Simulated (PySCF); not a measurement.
# diethyl ketone (C5H10O): electronic excitations at several levels of theory, part 2 of 2

PySCF 2.14.0. Atoms count from 0.

## 6. Excited states and response: BHandHLYP/def2-SVPD

The job: settings as JSON, then the geometry in Å.

```
{"job": {"kind": "uv", "xc": "BHandHLYP", "basis": "def2-SVPD", "ip": true}, "charge": 0, "multiplicity": 1}
C      2.490222    -0.443786     0.574905
C      1.284187    -0.148947    -0.293350
C     -0.009065    -0.033619     0.487815
O     -0.043781    -0.194454     1.684932
C     -1.256127     0.295300    -0.307351
C     -2.516240     0.337121     0.533231
H      3.404140    -0.527427    -0.030713
H      2.639392     0.349144     1.321789
H      2.352855    -1.383044     1.129505
H      1.139462    -0.929055    -1.062563
H      1.415449     0.786637    -0.866341
H     -1.078425     1.260600    -0.815432
H     -1.338554    -0.440276    -1.127474
H     -3.393241     0.591132    -0.079428
H     -2.425700     1.080787     1.337738
H     -2.698922    -0.634063     1.015344
```

Method: TDDFT BHandHLYP/def2-SVPD, vertical, gas phase, core orbitals frozen in the response.

The program printed:

```text
coarse grid: 12720 points
cycle   1  E = -271.2646915018  dE =  6.638e-01  |g| = 7.539e-01  |ddm| = 5.225e+00
cycle   2  E = -271.1235755773  dE =  1.411e-01  |g| = 1.182e+00  |ddm| = 2.489e+00
cycle   3  E = -271.3901477894  dE = -2.666e-01  |g| = 7.078e-02  |ddm| = 1.895e+00
cycle   4  E = -271.3911994390  dE = -1.052e-03  |g| = 3.966e-02  |ddm| = 1.491e-01
cycle   5  E = -271.3916089428  dE = -4.095e-04  |g| = 4.567e-03  |ddm| = 8.035e-02
cycle   6  E = -271.3916163275  dE = -7.385e-06  |g| = 1.643e-03  |ddm| = 1.504e-02
final grid: 120968 points
cycle   7  E = -271.4304013644  dE = -1.955e-05  |g| = 3.328e-03  |ddm| = 7.789e-02
cycle   8  E = -271.4304007817  dE =  5.826e-07  |g| = 4.030e-03  |ddm| = 1.240e-02
cycle   9  E = -271.4304040186  dE = -3.237e-06  |g| = 5.664e-04  |ddm| = 5.487e-03
cycle  10  E = -271.4304040873  dE = -6.866e-08  |g| = 1.841e-04  |ddm| = 8.821e-04
cycle  11  E = -271.4304040953  dE = -8.060e-09  |g| = 2.366e-05  |ddm| = 3.834e-04
cycle  12  E = -271.4304040956  dE = -2.133e-10  |g| = 1.004e-05  |ddm| = 8.263e-05
converged SCF energy = -271.4304040956

Static polarisability (au): isotropic 63.005, principal 52.415 63.696 72.903

Singlet excitations
state   eV       nm        f      main configurations
  1   4.7480    261.1   0.00000   H->L 0.92
  2   7.3798    168.0   0.00801   H->L+1 0.93
  3   8.3948    147.7   0.00216   H->L+3 0.93
  4   8.4815    146.2   0.00535   H->L+2 0.89
  5   8.8134    140.7   0.00000   H->L+5 0.64, H-4->L 0.23
  6   8.9440    138.6   0.00231   H-3->L 0.69, H-9->L 0.20
  7   9.0597    136.9   0.00006   H-4->L 0.63, H->L+5 0.28
  8   9.2123    134.6   0.16097   H-2->L 0.78
  9   9.2161    134.5   0.05271   H-1->L 0.89
 10   9.3696    132.3   0.00048   H->L+4 0.84

Triplet excitations (Tamm-Dancoff, eV): 4.1771 5.9973 7.2681 8.3065
Vertical ionisation energy (delta-SCF) = 9.3613 eV
```

Run time: 76 s. Hardware: 1 thread of Intel Xeon Platinum 8175M at 2.50GHz, shared host; peak memory 0.86 GiB.

Key values: HOMO -8.78 eV, LUMO 0.86 eV; lowest singlet 4.75 eV.

## 7. TDDFT and polarisability: CAM-B3LYP/def2-SVPD

The job, as its differences from that of step 6:

```diff
@@ -1,2 +1,2 @@
-{"job": {"kind": "uv", "xc": "BHandHLYP", "basis": "def2-SVPD", "ip": true}, "charge": 0, "multiplicity": 1}
+{"job": {"kind": "uv", "xc": "CAM-B3LYP", "basis": "def2-SVPD", "ip": true}, "charge": 0, "multiplicity": 1}
 C      2.490222    -0.443786     0.574905
```

Level: TDDFT CAM-B3LYP/def2-SVPD, vertical, gas phase, core orbitals frozen in the response.

The program printed:

```text
coarse grid: 12720 points
cycle   1  E = -271.2566343112  dE =  6.634e-01  |g| = 8.040e-01  |ddm| = 5.592e+00
cycle   2  E = -271.0262526327  dE =  2.304e-01  |g| = 1.399e+00  |ddm| = 2.817e+00
cycle   3  E = -271.3942962495  dE = -3.680e-01  |g| = 8.093e-02  |ddm| = 2.138e+00
cycle   4  E = -271.3956554271  dE = -1.359e-03  |g| = 4.225e-02  |ddm| = 1.739e-01
cycle   5  E = -271.3960936748  dE = -4.382e-04  |g| = 5.494e-03  |ddm| = 8.291e-02
cycle   6  E = -271.3961026551  dE = -8.980e-06  |g| = 1.719e-03  |ddm| = 1.983e-02
final grid: 120968 points
cycle   7  E = -271.4561706866  dE = -3.154e-05  |g| = 4.283e-03  |ddm| = 7.660e-02
cycle   8  E = -271.4561687381  dE =  1.948e-06  |g| = 5.581e-03  |ddm| = 1.501e-02
cycle   9  E = -271.4561747701  dE = -6.032e-06  |g| = 8.610e-04  |ddm| = 7.182e-03
cycle  10  E = -271.4561749183  dE = -1.482e-07  |g| = 1.755e-04  |ddm| = 1.230e-03
cycle  11  E = -271.4561749255  dE = -7.152e-09  |g| = 1.868e-05  |ddm| = 3.909e-04
cycle  12  E = -271.4561749256  dE = -1.084e-10  |g| = 9.327e-06  |ddm| = 5.944e-05
converged SCF energy = -271.4561749256

Static polarisability (au): isotropic 64.475, principal 53.471 65.108 74.844

Singlet excitations
state   eV       nm        f      main configurations
  1   4.5671    271.5   0.00000   H->L 0.95
  2   6.8811    180.2   0.00927   H->L+1 0.92
  3   7.9017    156.9   0.00310   H->L+3 0.92
  4   8.0659    153.7   0.00209   H->L+2 0.91
  5   8.3459    148.6   0.00001   H->L+5 0.84
  6   8.5333    145.3   0.00057   H-3->L 0.83
  7   8.5634    144.8   0.04079   H-1->L 0.81, H-4->L 0.13
  8   8.5960    144.2   0.01124   H-4->L 0.69, H-1->L 0.14, H-8->L 0.08
  9   8.8581    140.0   0.11703   H-2->L 0.86
 10   8.9256    138.9   0.00004   H->L+4 0.83

Triplet excitations (Tamm-Dancoff, eV): 4.0025 6.1464 6.7757 7.8167
Vertical ionisation energy (delta-SCF) = 9.5287 eV
```

Wall time 91 s (1 thread of Intel Xeon Platinum 8175M at 2.50GHz, shared host); peak memory 0.93 GiB.

In short: HOMO -8.70 eV, LUMO 0.82 eV; lowest singlet 4.57 eV.

## 8. TDDFT and polarisability: wB97X-D/def2-SVPD

The job, as its differences from that of step 7:

```diff
@@ -1,2 +1,2 @@
-{"job": {"kind": "uv", "xc": "CAM-B3LYP", "basis": "def2-SVPD", "ip": true}, "charge": 0, "multiplicity": 1}
+{"job": {"kind": "uv", "xc": "wB97X-D", "basis": "def2-SVPD", "ip": true}, "charge": 0, "multiplicity": 1}
 C      2.490222    -0.443786     0.574905
```

Level: TDDFT wB97X-D/def2-SVPD, vertical, gas phase, core orbitals frozen in the response.

The program printed:

```text
coarse grid: 12720 points
cycle   1  E = -271.3235807451  dE =  7.055e-01  |g| = 8.042e-01  |ddm| = 5.227e+00
cycle   2  E = -271.1542013885  dE =  1.694e-01  |g| = 1.290e+00  |ddm| = 2.844e+00
cycle   3  E = -271.4620375188  dE = -3.078e-01  |g| = 5.793e-02  |ddm| = 2.031e+00
cycle   4  E = -271.4628193232  dE = -7.818e-04  |g| = 3.205e-02  |ddm| = 1.603e-01
cycle   5  E = -271.4630774393  dE = -2.581e-04  |g| = 5.686e-03  |ddm| = 8.021e-02
cycle   6  E = -271.4630890530  dE = -1.161e-05  |g| = 1.603e-03  |ddm| = 2.646e-02
cycle   7  E = -271.4630901222  dE = -1.069e-06  |g| = 5.450e-04  |ddm| = 9.725e-03
final grid: 120968 points
cycle   8  E = -271.5128085498  dE = -7.885e-05  |g| = 3.630e-03  |ddm| = 1.401e-01
cycle   9  E = -271.5128102469  dE = -1.697e-06  |g| = 3.360e-03  |ddm| = 1.895e-02
cycle  10  E = -271.5128123375  dE = -2.091e-06  |g| = 8.960e-04  |ddm| = 4.760e-03
cycle  11  E = -271.5128124779  dE = -1.404e-07  |g| = 3.767e-04  |ddm| = 2.457e-03
cycle  12  E = -271.5128125152  dE = -3.736e-08  |g| = 3.821e-05  |ddm| = 6.593e-04
cycle  13  E = -271.5128125160  dE = -7.906e-10  |g| = 1.473e-05  |ddm| = 1.977e-04
converged SCF energy = -271.5128125160

Static polarisability (au): isotropic 64.481, principal 53.406 65.092 74.944

Singlet excitations
state   eV       nm        f      main configurations
  1   4.5770    270.9   0.00000   H->L 0.97
  2   7.1638    173.1   0.01029   H->L+1 0.90
  3   8.1611    151.9   0.00247   H->L+3 0.90
  4   8.3928    147.7   0.01251   H->L+2 0.81, H-2->L 0.14
  5   8.4717    146.4   0.00052   H-3->L 0.86
  6   8.5094    145.7   0.05076   H-1->L 0.90
  7   8.5608    144.8   0.00638   H-4->L 0.80
  8   8.6522    143.3   0.00018   H->L+5 0.86
  9   8.8674    139.8   0.11568   H-2->L 0.80, H->L+2 0.12
 10   9.1973    134.8   0.00028   H-5->L 0.95

Triplet excitations (Tamm-Dancoff, eV): 4.0455 6.2360 7.0812 7.9324
Vertical ionisation energy (delta-SCF) = 9.4503 eV
```

It took 92 s on 1 thread of Intel Xeon Platinum 8175M at 2.50GHz, shared host; peak memory 0.86 GiB.

In short: HOMO -9.15 eV, LUMO 1.51 eV; lowest singlet 4.58 eV.

## 9. Comparing the runs: electronic excitations

Excitations and ground-state properties, with basis size and wall time:

| run | lowest singlet (eV) | brightest (eV) | f | gap (eV) | α (Å³) | μ (D) | functions | time |
| --- | --- | --- | --- | --- | --- | --- | --- | --- |
| PBE/def2-SVPD | 4.33 | 6.85 | 0.039 | 4.10 | 10.03 | 2.71 | 203 | 3.1 min |
| B3LYP/def2-SVPD | 4.50 | 7.84 | 0.042 | 6.34 | 9.71 | 2.82 | 203 | 72 s |
| PBE0/def2-SVPD | 4.53 | 8.42 | 0.055 | 6.86 | 9.62 | 2.82 | 203 | 73 s |
| BHandHLYP/def2-SVPD | 4.75 | 9.21 | 0.161 | 9.64 | 9.34 | 2.95 | 203 | 76 s |
| CAM-B3LYP/def2-SVPD | 4.57 | 8.86 | 0.117 | 9.52 | 9.55 | 2.88 | 203 | 91 s |
| wB97X-D/def2-SVPD | 4.58 | 8.87 | 0.116 | 10.65 | 9.56 | 2.86 | 203 | 92 s |

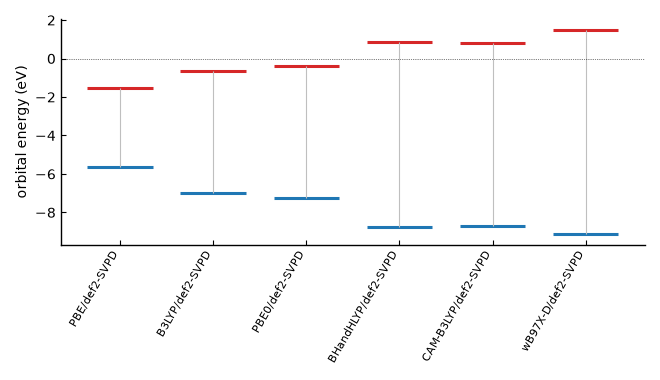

HOMO (blue) and LUMO (red) run by run.

Measured dipole: 2.70 D (unstated (gas or solution; conformer average); Muller, Mokrushina, Arlt, J. Chem. Eng. Data 57 (2012) 1231, supporting information).

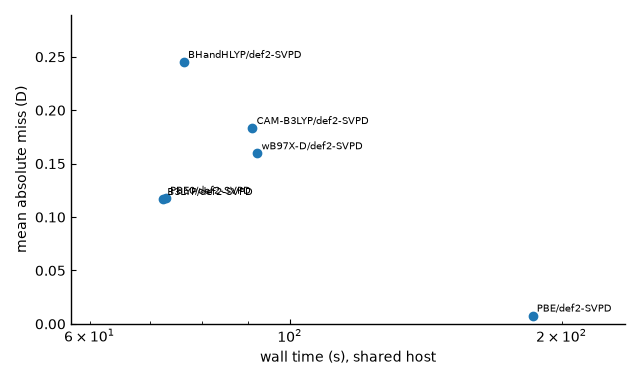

Cost against miss for the measured dipole.

Measured polarisability: 9.93 Å³ (gas; NIST CCCBDB Release 22 (SRD 101), experimental polarizabilities).

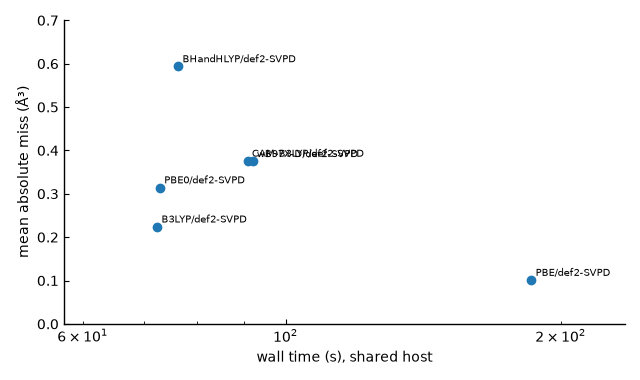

Cost against miss for the measured polarisability.

## 10. Results

What follows sums up all 2 parts.

| quantity | value |
| --- | --- |
| point group | C2 |
| rotational constants (main isotopes) | 8.98, 1.97, 1.68 GHz |
| lowest singlet (PBE/def2-SVPD) | 4.33 eV (286 nm), f = 0.000 |
| brightest single state of those computed | state 5, 6.85 eV, f = 0.039 |
| lowest triplet | 3.75 eV |
| vertical ionisation energy (ΔSCF) | 9.15 eV |
| vertical electron affinity (ΔSCF) | -1.45 eV (unbound: the value hangs on the basis) |
| range of the lowest singlet | 4.33 to 4.75 eV |

What this shows: Single values in the summary come from the first run of each kind that ended normally (PBE/def2-SVPD), which need not be the best level. The start was shaken at random, so part of the energy gained undoes that. Over 11 steps the energy fell by 0.746 eV; of the close pairs, C0–C1 changed most, 1.607 to 1.515 Å. The first singlet state (HOMO→LUMO 1.00) lies at 4.33 eV and is dark; of the 10 states computed, the strongest absorption comes from state 5 at 6.85 eV. The lowest triplet lies 0.57 eV below the lowest singlet (triplets in Tamm-Dancoff, singlets in full TDDFT). The dipole moment, 2.71 D, compares with 2.70 D measured (one conformer here). The polarisability is 1 % above the measured 9.93 Å³. For the measured dipole, PBE/def2-SVPD misses least (0.01 D, 3.1 min) and BHandHLYP/def2-SVPD most (0.25 D, 76 s); the quickest, B3LYP/def2-SVPD, misses by 0.12 D in 72 s. One molecule ranks no method: errors cancel, and vibration and temperature are missing from all runs.
